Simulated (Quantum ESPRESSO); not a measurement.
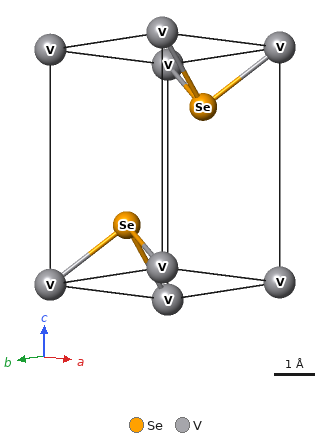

*The structure (ball-and-stick view of the cell of the calculation, seen at an oblique angle). An atom can appear more than once, as a periodic image.*

# Run report: VSe2, band-structure run (part 1 of 2)

The run: band-structure run of VSe2 (3 atoms in the cell). Method and program: Kohn-Sham DFT of a periodic cell, r2SCAN, SG15 PBE 1.2, spin-polarised (Quantum ESPRESSO 7.5).

The structure derives from an entry of the Crystallography Open Database.

### What the program printed
```
This program is part of the open-source Quantum ESPRESSO suite
     for quantum simulation of materials; please cite
         "P. Giannozzi et al., J. Phys.:Condens. Matter 21 395502 (2009);
         "P. Giannozzi et al., J. Phys.:Condens. Matter 29 465901 (2017);
         "P. Giannozzi et al., J. Chem. Phys. 152 154105 (2020);
          URL
     in publications or presentations arising from this work. More details at

     IMPORTANT: XC functional enforced from input :
     Exchange-correlation= R2SCAN
                           (   0   0   0   0   0 497 498)
     Any further DFT definition will be discarded
     Please, verify this is what you really want

     K-points division:     npool     =       2
     Subspace diagonalization in iterative solution of the eigenvalue problem:
     a serial algorithm will be used

     G-vector sticks info
     --------------------
     sticks:   dense  smooth     PW     G-vecs:    dense   smooth      PW
     Sum         769     769    241                31933    31933    5447

     Using Slab Decomposition

     bravais-lattice index     =            0
     lattice parameter (alat)  =       8.0000  a.u.
     unit-cell volume          =     403.5116 (a.u.)^3
     number of atoms/cell      =            3
     number of atomic types    =            2
     number of electrons       =        25.00
     number of Kohn-Sham states=           22
     kinetic-energy cutoff     =      70.0000  Ry
     charge density cutoff     =     280.0000  Ry
     scf convergence threshold =      1.0E-08
     mixing beta               =       0.3000
     number of iterations used =            8  plain     mixing
     Exchange-correlation= R2SCAN
                           (   0   0   0   0   0 497 498)

     celldm(1)=   8.000000  celldm(2)=   0.000000  celldm(3)=   0.000000
     celldm(4)=   0.000000  celldm(5)=   0.000000  celldm(6)=   0.000000

     crystal axes: (cart. coord. in units of alat)
               a(1) = (   0.792504   0.000000   0.000000 )
               a(2) = (  -0.396252   0.686329   0.000000 )
               a(3) = (   0.000000   0.000000   1.448948 )

     reciprocal axes: (cart. coord. in units 2 pi/alat)
               b(1) = (  1.261823  0.728514 -0.000000 )
               b(2) = (  0.000000  1.457028  0.000000 )
               b(3) = (  0.000000 -0.000000  0.690156 )

     PseudoPot. # 1 for Se read from file:
     Se_ONCV_PBE-1.2.upf
     Pseudo is Norm-conserving, Zval =  6.0
     Generated using ONCVPSP code by D. R. Hamann
     Using radial grid of  602 points,  6 beta functions with:
                l(1) =   0
                l(2) =   0
                l(3) =   1
                l(4) =   1
                l(5) =   2
                l(6) =   2

     PseudoPot. # 2 for V  read from file:
     V_ONCV_PBE-1.2.upf
     Pseudo is Norm-conserving, Zval = 13.0
     Generated using ONCVPSP code by D. R. Hamann
     Using radial grid of  602 points,  6 beta functions with:
                l(1) =   0
                l(2) =   0
                l(3) =   1
                l(4) =   1
                l(5) =   2
                l(6) =   2

     atomic species   valence    mass     pseudopotential
     Se                6.00    78.97100     Se( 1.00)
     V                13.00    50.94150     V ( 1.00)

     Starting magnetic structure
     atomic species   magnetization
     Se              0.000
     V               0.154

     No symmetry found

   Cartesian axes

     site n.     atom                  positions (alat units)
         1        Se     tau(   1) = (   0.3962519   0.2287762   1.0867106  )
         2        Se     tau(   2) = (  -0.0000000   0.4575523   0.3622369  )
         3        V      tau(   3) = (   0.0000000   0.0000000   0.0000000  )

     number of k points=    99  Fermi-Dirac smearing, width (Ry)=  0.0037
                       cart. coord. in units 2pi/alat
        k(    1) = (   0.0000000   0.0000000   0.0000000), wk =   0.0051020
        k(    2) = (   0.0000000   0.0000000   0.1725390), wk =   0.0102041
        k(    3) = (   0.0000000   0.0000000  -0.3450781), wk =   0.0051020
        k(    4) = (   0.0000000   0.2081469   0.0000000), wk =   0.0102041
        k(    5) = (   0.0000000   0.2081469   0.1725390), wk =   0.0102041
        k(    6) = (   0.0000000   0.2081469  -0.3450781), wk =   0.0102041
        k(    7) = (   0.0000000   0.2081469  -0.1725390), wk =   0.0102041
        k(    8) = (   0.0000000   0.4162938   0.0000000), wk =   0.0102041
        k(    9) = (   0.0000000   0.4162938   0.1725390), wk =   0.0102041
        k(   10) = (   0.0000000   0.4162938  -0.3450781), wk =   0.0102041
        k(   11) = (   0.0000000   0.4162938  -0.1725390), wk =   0.0102041
        k(   12) = (   0.0000000   0.6244407   0.0000000), wk =   0.0102041
        k(   13) = (   0.0000000   0.6244407   0.1725390), wk =   0.0102041
        k(   14) = (   0.0000000   0.6244407  -0.3450781), wk =   0.0102041
        k(   15) = (   0.0000000   0.6244407  -0.1725390), wk =   0.0102041
        k(   16) = (   0.1802605   0.1040734   0.0000000), wk =   0.0102041
        k(   17) = (   0.1802605   0.1040734   0.1725390), wk =   0.0102041
        k(   18) = (   0.1802605   0.1040734  -0.3450781), wk =   0.0102041
        k(   19) = (   0.1802605   0.1040734  -0.1725390), wk =   0.0102041
        k(   20) = (   0.1802605   0.3122203   0.0000000), wk =   0.0102041
        k(   21) = (   0.1802605   0.3122203   0.1725390), wk =   0.0102041
        k(   22) = (   0.1802605   0.3122203  -0.3450781), wk =   0.0102041
        k(   23) = (   0.1802605   0.3122203  -0.1725390), wk =   0.0102041
        k(   24) = (   0.1802605   0.5203672   0.0000000), wk =   0.0102041
        k(   25) = (   0.1802605   0.5203672   0.1725390), wk =   0.0102041
        k(   26) = (   0.1802605   0.5203672  -0.3450781), wk =   0.0102041
        k(   27) = (   0.1802605   0.5203672  -0.1725390), wk =   0.0102041
        k(   28) = (   0.1802605   0.7285141   0.0000000), wk =   0.0102041
        k(   29) = (   0.1802605   0.7285141   0.1725390), wk =   0.0102041
        k(   30) = (   0.1802605   0.7285141  -0.3450781), wk =   0.0102041
        k(   31) = (   0.1802605   0.7285141  -0.1725390), wk =   0.0102041
        k(   32) = (   0.1802605  -0.5203672   0.0000000), wk =   0.0102041
        k(   33) = (   0.1802605  -0.5203672   0.1725390), wk =   0.0102041
        k(   34) = (   0.1802605  -0.5203672  -0.3450781), wk =   0.0102041
        k(   35) = (   0.1802605  -0.5203672  -0.1725390), wk =   0.0102041
        k(   36) = (   0.1802605  -0.3122203   0.0000000), wk =   0.0102041
        k(   37) = (   0.1802605  -0.3122203   0.1725390), wk =   0.0102041
        k(   38) = (   0.1802605  -0.3122203  -0.3450781), wk =   0.0102041
        k(   39) = (   0.1802605  -0.3122203  -0.1725390), wk =   0.0102041
        k(   40) = (   0.1802605  -0.1040734   0.0000000), wk =   0.0102041
        k(   41) = (   0.1802605  -0.1040734   0.1725390), wk =   0.0102041
        k(   42) = (   0.1802605  -0.1040734  -0.3450781), wk =   0.0102041
        k(   43) = (   0.1802605  -0.1040734  -0.1725390), wk =   0.0102041
        k(   44) = (   0.3605210   0.2081469   0.0000000), wk =   0.0102041
        k(   45) = (   0.3605210   0.2081469   0.1725390), wk =   0.0102041
        k(   46) = (   0.3605210   0.2081469  -0.3450781), wk =   0.0102041
        k(   47) = (   0.3605210   0.2081469  -0.1725390), wk =   0.0102041
        k(   48) = (   0.3605210   0.4162938   0.0000000), wk =   0.0102041
        k(   49) = (   0.3605210   0.4162938   0.1725390), wk =   0.0102041
        k(   50) = (   0.3605210   0.4162938  -0.3450781), wk =   0.0102041
        k(   51) = (   0.3605210   0.4162938  -0.1725390), wk =   0.0102041
        k(   52) = (   0.3605210   0.6244407   0.0000000), wk =   0.0102041
        k(   53) = (   0.3605210   0.6244407   0.1725390), wk =   0.0102041
        k(   54) = (   0.3605210   0.6244407  -0.3450781), wk =   0.0102041
        k(   55) = (   0.3605210   0.6244407  -0.1725390), wk =   0.0102041
        k(   56) = (   0.3605210   0.8325876   0.0000000), wk =   0.0102041
        k(   57) = (   0.3605210   0.8325876   0.1725390), wk =   0.0102041
        k(   58) = (   0.3605210   0.8325876  -0.3450781), wk =   0.0102041
        k(   59) = (   0.3605210   0.8325876  -0.1725390), wk =   0.0102041
        k(   60) = (   0.3605210  -0.4162938   0.0000000), wk =   0.0102041
        k(   61) = (   0.3605210  -0.4162938   0.1725390), wk =   0.0102041
        k(   62) = (   0.3605210  -0.4162938  -0.3450781), wk =   0.0102041
        k(   63) = (   0.3605210  -0.4162938  -0.1725390), wk =   0.0102041
        k(   64) = (   0.3605210  -0.2081469   0.0000000), wk =   0.0102041
        k(   65) = (   0.3605210  -0.2081469   0.1725390), wk =   0.0102041
        k(   66) = (   0.3605210  -0.2081469  -0.3450781), wk =   0.0102041
        k(   67) = (   0.3605210  -0.2081469  -0.1725390), wk =   0.0102041
        k(   68) = (   0.3605210   0.0000000   0.0000000), wk =   0.0102041
        k(   69) = (   0.3605210   0.0000000   0.1725390), wk =   0.0102041
        k(   70) = (   0.3605210   0.0000000  -0.3450781), wk =   0.0102041
        k(   71) = (   0.3605210   0.0000000  -0.1725390), wk =   0.0102041
        k(   72) = (   0.5407815   0.3122203   0.0000000), wk =   0.0102041
        k(   73) = (   0.5407815   0.3122203   0.1725390), wk =   0.0102041
        k(   74) = (   0.5407815   0.3122203  -0.3450781), wk =   0.0102041
        k(   75) = (   0.5407815   0.3122203  -0.1725390), wk =   0.0102041
        k(   76) = (   0.5407815   0.5203672   0.0000000), wk =   0.0102041
        k(   77) = (   0.5407815   0.5203672   0.1725390), wk =   0.0102041
        k(   78) = (   0.5407815   0.5203672  -0.3450781), wk =   0.0102041
        k(   79) = (   0.5407815   0.5203672  -0.1725390), wk =   0.0102041
        k(   80) = (   0.5407815   0.7285141   0.0000000), wk =   0.0102041
        k(   81) = (   0.5407815   0.7285141   0.1725390), wk =   0.0102041
        k(   82) = (   0.5407815   0.7285141  -0.3450781), wk =   0.0102041
        k(   83) = (   0.5407815   0.7285141  -0.1725390), wk =   0.0102041
        k(   84) = (   0.5407815   0.9366610   0.0000000), wk =   0.0102041
        k(   85) = (   0.5407815   0.9366610   0.1725390), wk =   0.0102041
        k(   86) = (   0.5407815   0.9366610  -0.3450781), wk =   0.0102041
        k(   87) = (   0.5407815   0.9366610  -0.1725390), wk =   0.0102041
        k(   88) = (   0.5407815  -0.3122203   0.0000000), wk =   0.0102041
        k(   89) = (   0.5407815  -0.3122203   0.1725390), wk =   0.0102041
        k(   90) = (   0.5407815  -0.3122203  -0.3450781), wk =   0.0102041
        k(   91) = (   0.5407815  -0.3122203  -0.1725390), wk =   0.0102041
        k(   92) = (   0.5407815  -0.1040734   0.0000000), wk =   0.0102041
        k(   93) = (   0.5407815  -0.1040734   0.1725390), wk =   0.0102041
        k(   94) = (   0.5407815  -0.1040734  -0.3450781), wk =   0.0102041
        k(   95) = (   0.5407815  -0.1040734  -0.1725390), wk =   0.0102041
        k(   96) = (   0.5407815   0.1040734   0.0000000), wk =   0.0102041
        k(   97) = (   0.5407815   0.1040734   0.1725390), wk =   0.0102041
        k(   98) = (   0.5407815   0.1040734  -0.3450781), wk =   0.0102041
        k(   99) = (   0.5407815   0.1040734  -0.1725390), wk =   0.0102041

     Dense  grid:    31933 G-vectors     FFT dimensions: (  36,  36,  64)

     WARNING: libxc functional with ID  497 depends
      on external parameters: check the user_guide of
      QE if you need to modify them or to check their
      default values.

     WARNING: libxc functional with ID  498 depends
      on external parameters: check the user_guide of
      QE if you need to modify them or to check their
      default values.
     Generating pointlists ...
     new r_m :   0.2407 (alat units)  1.9258 (a.u.) for type    1
     new r_m :   0.2407 (alat units)  1.9258 (a.u.) for type    2

     Initial potential from superposition of free atoms

     starting charge      24.8792, renormalised to      25.0000
     Starting wfcs are random

     Self-consistent Calculation

     iteration #  1     ecut=    70.00 Ry     beta= 0.30
     Davidson diagonalization with overlap
     ethr =  1.00E-02,  avg # of iterations =  9.5

     total energy              =    -180.15349255 Ry
     estimated scf accuracy    <       7.30051459 Ry

     total magnetization       =     1.03 Bohr mag/cell
     absolute magnetization    =     1.63 Bohr mag/cell

     iteration #  2     ecut=    70.00 Ry     beta= 0.30
     Davidson diagonalization with overlap
     ethr =  1.00E-02,  avg # of iterations =  1.0

     total energy              =    -180.11476339 Ry
     estimated scf accuracy    <       3.15611672 Ry

     total magnetization       =     1.23 Bohr mag/cell
     absolute magnetization    =     1.98 Bohr mag/cell

     iteration #  3     ecut=    70.00 Ry     beta= 0.30
     Davidson diagonalization with overlap
     ethr =  1.00E-02,  avg # of iterations =  1.0

     total energy              =    -180.11637567 Ry
     estimated scf accuracy    <       3.20568027 Ry

     total magnetization       =     0.93 Bohr mag/cell
     absolute magnetization    =     1.29 Bohr mag/cell

     iteration #  4     ecut=    70.00 Ry     beta= 0.30
     Davidson diagonalization with overlap
     ethr =  1.00E-02,  avg # of iterations =  1.0

     total energy              =    -180.24030980 Ry
     estimated scf accuracy    <       0.00846717 Ry

     total magnetization       =     1.09 Bohr mag/cell
     absolute magnetization    =     1.90 Bohr mag/cell

     iteration #  5     ecut=    70.00 Ry     beta= 0.30
     Davidson diagonalization with overlap
     ethr =  3.39E-05,  avg # of iterations =  4.6

     total energy              =    -180.24134850 Ry
     estimated scf accuracy    <       0.00517470 Ry

     total magnetization       =     1.09 Bohr mag/cell
     absolute magnetization    =     1.92 Bohr mag/cell

     iteration #  6     ecut=    70.00 Ry     beta= 0.30
     Davidson diagonalization with overlap
     ethr =  2.07E-05,  avg # of iterations =  1.1

     total energy              =    -180.24168219 Ry
     estimated scf accuracy    <       0.00037443 Ry
```

Cost: the r2SCAN band structure behind this (3 atoms in its input) took 14 min of wall time on 2 MPI ranks of Intel Xeon Platinum 8259CL (Skylake/Cascade Lake). The host was shared, so the time is rough.
